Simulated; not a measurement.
## Single-point calculation of CuW15Se32 (part 1 of 2)

CuW15Se32 (defect cell, 48 atoms in the cell), computed with DFT PBE, scalar-relativistic, plane waves, PAW, spin-polarised.

The structure derives from a Materials Project entry.

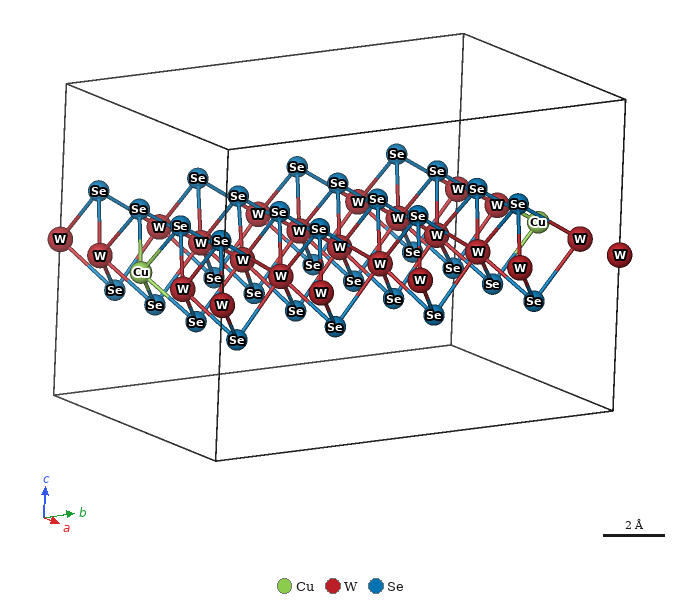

The structure as given in the input (ball-and-stick view of the cell of the calculation, with the vacuum cut short, seen slightly off an axis). An atom can appear more than once, as a periodic image. Near neighbours in the periodic cell (some may lie outside the picture): Cu has 6 Se at 2.54 Å; W has 6 Se at 2.53 to 2.55 Å; Se has 3 W at 2.53 to 2.55 Å; Se has 1 Cu at 2.54 Å and 2 W at 2.55 Å.

## Input
```yaml
crystal:
  lattice:
    - [-6.635875, 11.493672, 1.0e-06]
    - [6.635876, 11.493672, 2.0e-06]
    - [1.658969, 2.873418, -16.658142]
  atoms:
    - { symbol: Cu, position: [0.5003588128, -0.0001779799, 0.0001294956], spin: 0.5 }
    - { symbol: W, position: [0.5013953647, 0.2549922236, 0.0001312836], spin: 0.23 }
    - { symbol: W, position: [0.7552876252, 0.0011002791, 0.0001271449], spin: 0.23 }
    - { symbol: W, position: [-0.0004062006, 0.0010535952, 0.0001342124], spin: 0.03 }
    - { symbol: W, position: [-2.77963e-05, 0.2500036698, 0.0001353066], spin: 0.01 }
    - { symbol: W, position: [-0.0003769367, 0.4992823136, 0.0001246812], spin: 0.03 }
    - { symbol: W, position: [0.0005401445, 0.7496954588, 0.0001376748], spin: 0.01 }
    - { symbol: W, position: [0.2438432942, 0.0010936646, 0.0001373298], spin: 0.23 }
    - { symbol: W, position: [0.2438759035, 0.2549602289, 0.0001514335], spin: 0.23 }
    - { symbol: W, position: [0.2500444807, 0.5001830166, 0.0001426117], spin: 0.01 }
    - { symbol: W, position: [0.5013497124, 0.4992910323, 0.000125493], spin: 0.03 }
    - { symbol: W, position: [0.5013541443, 0.7435660504, 0.0001275241], spin: 0.23 }
    - { symbol: W, position: [0.7503044775, 0.2499641496, 0.0001282577], spin: 0.01 }
    - { symbol: W, position: [0.7502936332, 0.4997502971, 0.0001218616], spin: 0.01 }
    - { symbol: W, position: [0.7553343527, 0.7435462108, 0.0001213669], spin: 0.23 }
    - { symbol: W, position: [0.2500196207, 0.7496822107, 0.0001436919], spin: 0.01 }
    - { symbol: Se, position: [0.8344990342, 0.1102217336, 0.8980358578], spin: 0.01 }
    - { symbol: Se, position: [0.3310718257, 0.1089700754, 0.9018816922], spin: 0.2 }
    - { symbol: Se, position: [0.3338081121, 0.3576293088, 0.9000678352] }
    - { symbol: Se, position: [0.33375247, 0.608235161, 0.8995364695], spin: 0.01 }
    - { symbol: Se, position: [0.584781143, 0.1090443397, 0.9018347468], spin: 0.2 }
    - { symbol: Se, position: [0.5850055163, 0.3597108871, 0.8980451316], spin: 0.01 }
    - { symbol: Se, position: [0.8335040192, 0.3584070937, 0.8994478078] }
    - { symbol: Se, position: [0.8345298454, 0.6062759128, 0.8980110924], spin: 0.01 }
    - { symbol: Se, position: [0.8329688782, 0.8585238581, 0.9000543052] }
    - { symbol: Se, position: [0.0810521335, 0.1102331347, 0.898039289], spin: 0.01 }
    - { symbol: Se, position: [0.0810899658, 0.3596869202, 0.8980412866], spin: 0.01 }
    - { symbol: Se, position: [0.083433696, 0.6082311702, 0.8995353928], spin: 0.01 }
    - { symbol: Se, position: [0.083411279, 0.8585967439, 0.8995386402], spin: 0.01 }
    - { symbol: Se, position: [0.3337738315, 0.8585149863, 0.9000660322] }
    - { symbol: Se, position: [0.5849978531, 0.6062833928, 0.8980350905], spin: 0.01 }
    - { symbol: Se, position: [0.5847643516, 0.8552624975, 0.9018646834], spin: 0.2 }
    - { symbol: Se, position: [0.8345038792, 0.0591663462, 0.1022266518], spin: 0.01 }
    - { symbol: Se, position: [0.3310860696, 0.059834331, 0.098398176], spin: 0.2 }
    - { symbol: Se, position: [0.3338253414, 0.3075924717, 0.1002218038] }
    - { symbol: Se, position: [0.3337577339, 0.5579315279, 0.1007448818], spin: 0.01 }
    - { symbol: Se, position: [0.5847909548, 0.0598781202, 0.0984300443], spin: 0.2 }
    - { symbol: Se, position: [0.5850097189, 0.3086625791, 0.1022196287], spin: 0.01 }
    - { symbol: Se, position: [0.8335012661, 0.3080772079, 0.1008117698] }
    - { symbol: Se, position: [0.834516832, 0.5552396868, 0.1022263453], spin: 0.01 }
    - { symbol: Se, position: [0.8329548104, 0.8084804598, 0.1002005891] }
    - { symbol: Se, position: [0.0810369611, 0.0591933403, 0.102232924], spin: 0.01 }
    - { symbol: Se, position: [0.0810586505, 0.3086715389, 0.1022362556], spin: 0.01 }
    - { symbol: Se, position: [0.0834089608, 0.5579445807, 0.1007274132], spin: 0.01 }
    - { symbol: Se, position: [0.0833907504, 0.8083037198, 0.1007338721], spin: 0.01 }
    - { symbol: Se, position: [0.3337894471, 0.8084804161, 0.1002156371] }
    - { symbol: Se, position: [0.5850213088, 0.5552327166, 0.102218677], spin: 0.01 }
    - { symbol: Se, position: [0.5847934109, 0.8061157161, 0.0984101806], spin: 0.2 }
magnetization:
  spin_polarized: true
basis:
  ecutwfc: 420
  fft_grid_basis: typed
kpoints:
  mp_grid: { grid: [1, 1, 1] }
hamiltonian:
  xc: pbe
  pseudopotentials: { kind: paw }
scf:
  occupations: { method: gaussian, width: 0.05 }
  n_extra_bands: 19
output:
  forces: true
  stress: false
  eigenvalues: true
  bader: false
  write_density: false
  volumetric_format: npy
  populations: true
  band_densities:
    - { e_range: [-0.72, -0.11] }
    - { e_range: [0.12, 0.73] }
    - { e_range: [0.1, 0.33] }
    - { e_range: [-0.42, -0.09] }
    - { e_range: [2.82, 2.94] }
    - { e_range: [3.13, 4.14] }
  dos:
    e_range: [-30, 8]
    de: 0.02
    method: { smearing: { sigma: 0.03, scheme: gaussian } }
    projected: { site_lists: { Cu: [Cu], Se: [Se], W: [W] } }
checkpoint:
  read: start.run
  write: ck
  compress: false
  write_wavefunctions: false
  write_every: 100000
```

Run as:
```bash
dft run input.yaml --threads 8 --pin off --max-ram 16384MiB --backend cpu --events-out ev --progress --plain --runs-dir out
```

## Log
```
Warning: the band count 390 (scf.n_extra_bands) hosts the net moment |M| = 3.4100 μB (N_el = 741) but caps the reachable moment at 2·n_bands − N_el = 39.0000 μB, below the 447 bands that the automatic rule leaves for it — a moment growing past the seed, or the majority channel's smearing tail, pins there with fewer empty majority states than that count leaves; raise or omit scf.n_extra_bands unless the cap is intended
Warning: checkpoint.read: spin seed differs: saved 7c8126ed5a82…, current 9495419287d9…; the loaded state replaces the seed-built initial guess (but the starting_ns of a DFT+U solve that opens without the state's occupation matrices), so the run may converge into the producing seed's basin, or, where the symmetry group that follows from this deck's starting moments and starting_ns does not hold the saved magnetisation, lose that magnetisation at its first build. Where atoms have moved since the state was saved, this difference can also decide whether moments are moved with them. A self-consistent run of this deck without the state starts from its starting moments and, under a DFT+U term, its starting_ns
scf.n_extra_bands = 19 over 371 filled bands (N_el = 741.0): the run solves 390 bands
Engine: dft, x86_64-unknown-linux-gnu
Pseudopotentials: kind: paw
Pseudopotential: Cu, paw, valence charge 19, recommended cutoff 420 eV (normal), Cu.paw
Pseudopotential: W, paw, valence charge 14, recommended cutoff 420 eV (normal), W.paw
Pseudopotential: Se, paw, valence charge 16, recommended cutoff 420 eV (normal), Se.paw
Functional definition: PBE
  parameter kappa = 0.804
  parameter beta = 0.06672455060314922
  exchange = pbe_x(kappa = kappa, mu = beta*pi^2/3)
  correlation = pbe_c(beta = beta)
Crystal: 48 atoms, lattice volume = 2541.052 Å³
Basis set: ecut = 420 eV, 49711 PW (Γ), exchange–correlation on 180×180×240 points (8 copies of the dense FFT grid, shifted against one another)
Bands: 390, of which v1, the nominal top of the filled ones, is band 371 counted from 1 (370 counted from 0)
Symmetry: 1 space group operations
Space group: P1 (ITA 1), of the structure as read, at distance tolerance 1.4e-4 Å
Magnetic group: BNS 1.1 (UNI 1), of the structure as read, at distance tolerance 1.4e-4 Å
k-points: 1
Non-local potential: Cu, projectors of the file, l = 0: 3, l = 1: 2, l = 2: 3, l = 3: 1
Non-local potential: W, projectors of the file, l = 0: 3, l = 1: 2, l = 2: 2, l = 3: 1
Non-local potential: Se, projectors of the file, l = 0: 2, l = 1: 2, l = 2: 3, l = 3: 1
PAW form: soft (Blöchl's): semilocal exchange-correlation on the pseudo side does not see the compensation charge
PAW one-centre angular grid: Cu, 590 points (default); XC on 64 Gauss nodes
PAW one-centre angular grid: W, 590 points (default); XC on 64 Gauss nodes
PAW one-centre angular grid: Se, 590 points (default); XC on 64 Gauss nodes
Initial density: read from a saved state, or passed on in memory by an earlier SCF of this step, an earlier step, the calling program or the single point that the run made first
Stability of the state it starts from, as read at its close in the collinear treatment: not read negative (Ritz values of 1 − χ₀K, real part plus size of imaginary part, from 0.73 to 0.93, by its mixing steps under no symmetry); its run was given moments
Starting moments: Σ|m| = 3.41 μB on 40 of 48 sites; this step starts from the density that it was given
Initial wavefunctions: pseudopotential atomic-orbital guess
Functional: x = pbe(κ = 0.804, μ = 0.2195149727645171), c = pbe(β = 0.06672455060314922)
iter 1 solved again at ethr=3.88e-8 eV; its pass at ethr=3.10e-3 eV (dr2=2.88e-4 eV) is discarded
SCF iter   1: F=—  HF=-337430.840004 eV  |F-HF|=—  |Δ(HF+E_count)|=         —  Δρ=3.67e-7 (↑3.59e-7 ↓3.67e-7)  dr2=1.24e-8  dr2_m=1.09e-9  M=4.999 μB ∫|m|=5.385 μB  β_m=0.30  ethr=3.88e-8  ⟨swp⟩=5.5  Hψ=5852  notcnv=0
eigensolver tolerance schedule: the retry pair's looser diagonalisation over-reported the residual by 23189.45 of it (diagonalisation noise at 0.41 of the residual, at the tolerance the schedule requests for it); recorded, not acted on — ethr = c·dr2/N_el stays at c = 1.0e-1
preconditioner: auto → Resta (q_TF=auto, 2.222 Å⁻¹)  ε∞=4.1  [insulator: Δε(μ)=0.246 eV  Ē_g=7.141 eV  σ=0.050 eV  W_gap=1.00  n_scr=468 (ndim 8)  ℏωp=12.6 eV  f_vac=0.602  D(μ)=0.07/eV (n_scr^D=0)  ε∞_Penn≈4.1  vacuum switching on, ρ_ref=3.7e-3 e/Å³]
spin=Collinear: Resta preconditioning applied to the charge; magnetization (m = ρ↑ − ρ↓) channel mixes plain (no charge-response kernel on spin).
SCF iter   2: F=—  HF=-337430.840090 eV  |F-HF|=—  |Δ(HF+E_count)|=   8.61e-5  Δρ=5.21e-7 (↑2.09e-7 ↓5.21e-7)  dr2=1.05e-8  dr2_m=2.05e-9  M=4.999 μB ∫|m|=5.385 μB  β_m=0.30  ethr=1.67e-12  ⟨swp⟩=5.5  Hψ=3290  notcnv=0
SCF iter   3: F=-337430.840090 eV  HF=-337430.840090 eV  |F-HF|=3.03e-9  |Δ(HF+E_count)|=   1.63e-9  Δρ=2.08e-7 (↑2.08e-7 ↓1.19e-7)  dr2=2.68e-9  dr2_m=1.96e-10  M=4.999 μB ∫|m|=5.385 μB  ethr=1.42e-12  ⟨swp⟩=1.0  Hψ=2313  notcnv=0
SCF 1 converged in 3 iterations: F = -337430.840090 eV  dr2 = 2.68e-9
  greatest PAW one-centre occupation: 1.000 electrons in one spin orbital (limit 2), on the Cu atom at site 0 (counted from 0), in its partial waves of l = 0
NSCF: frozen V_eff on 1 k-points
SCF converged after 3 iterations
Magnetization: 4.9993 μB (372.9997 up, 368.0003 down)
Absolute magnetization: 5.3258 μB (∫|ρ↑−ρ↓|, with the PAW one-centre terms)
Spin contamination: 0.0194 ħ² per cell (⟨S²⟩ above its minimum at these occupations)
Per-site moments (μB) at R_I (Å): [(0.5005661988034605, 1.0482118551892972), (0.22764404452406187, 1.0430926431715404), (0.22739933508048196, 1.043125259164643), (0.030734037747648362, 1.0511027765644558), (0.005268993047319294, 1.0495319017016063), (0.030711669174322262, 1.0511541968844633), (0.012545917362091881, 1.0496146529667796), (0.22781722661625234, 1.043091844373199), (0.2276769473743213, 1.0431195632751342), (0.012558509958200147, 1.0497025588629876), (0.03079777981538241, 1.0510842254183335), (0.227740435351241, 1.043118496666408), (0.005322826436200787, 1.049555116525385), (0.005276907205042271, 1.0496663756619231), (0.22744472428820958, 1.04308507816788), (0.012581247557641567, 1.0496556250174702), (0.007609345932886554, 1.043125259164643), (0.2023531016082287, 1.048789447142059), (-0.00029662064468358645, 1.0507542148661384), (0.008516633236219245, 1.0496772748730385), (0.20178028397913333, 1.0482138440517097), (0.007603724133811181, 1.0430926431715404), (0.002663163629718091, 1.049555116525385), (0.007613647415612437, 1.0431708472316201), (-0.0003294242660107648, 1.0507888331335231), (0.007630114474300278, 1.043091844373199), (0.007623811476817354, 1.0431278487074018), (0.00850929165255539, 1.0497117783516592), (0.00850295519192622, 1.0497016690071286), (-0.00028578916418409747, 1.0507499349234901), (0.0076150299904496005, 1.043118496666408), (0.20188765407461853, 1.0482800022796446), (0.007610353219433404, 1.043152736921924), (0.2023642631105115, 1.0488301196597547), (-0.00029577113231471323, 1.0507682679726575), (0.008524622982052664, 1.0496556250174702), (0.20182057358612865, 1.0482118551892972), (0.007599502624085662, 1.0431012374767177), (0.0026624735371705314, 1.0495319017016063), (0.007613331807857242, 1.04308507816788), (-0.0003324556870976029, 1.0507472736538757), (0.007632988222919394, 1.043133828488803), (0.007632133783878225, 1.0431195632751342), (0.008506935850893781, 1.0496146529667796), (0.008499518784684051, 1.0496598914219617), (-0.0002819828384484408, 1.0507902250508154), (0.007615009024369741, 1.0431308437390392), (0.20202412172139597, 1.0483880362258469)]
Free energy (F): -337430.840090 eV
Harris-Foulkes:  -337430.840090 eV  (|F-HF|=3.03e-9)
Internal energy: -337430.840001 eV  (E = F + TS)
E sigma→0 (E₀):  -337430.840046 eV
Entropy (-TS):   -0.000089 eV (-0.002 meV/atom)
Fermi energy:    2.120674 eV
--- Per-component energies (eV) ---
  E_band       = -21820.273648
  E_kinetic    = 10851.949379
  E_local      = -522019.907208  (includes V_loc(G=0)·N_el)
  E_nonlocal   = -18645.595109
  E_hartree    = 255087.400758
  E_xc         = -7431.375971
  E_vxc        = -6843.601242  (∫ρ·V_xc dr)
  E_paw        = -191271.050627  (= ΣΔE_a)
  E_vpaw       = 4662.123914  (= ΣTr[D̂ρ^β])
  E_aug_tail   = -0.019592  (compensation charges beyond the density's cutoff)
  E_ewald      = 135997.758368
  E_smearing   = -0.000089  (= −TS)
  E_closure    = -0.000000  (closes the sum)
  Σ components = -337430.840090   (vs F -337430.840090, Δ=0.00e0)
```

The run behind this (48 atoms in its input, 3 SCF iterations) took 26 s on 8 threads of AMD EPYC 9R45 (Zen 5), with a peak memory of 9.5 GiB. The machine was shared, so the time is rough. The program was a development build.
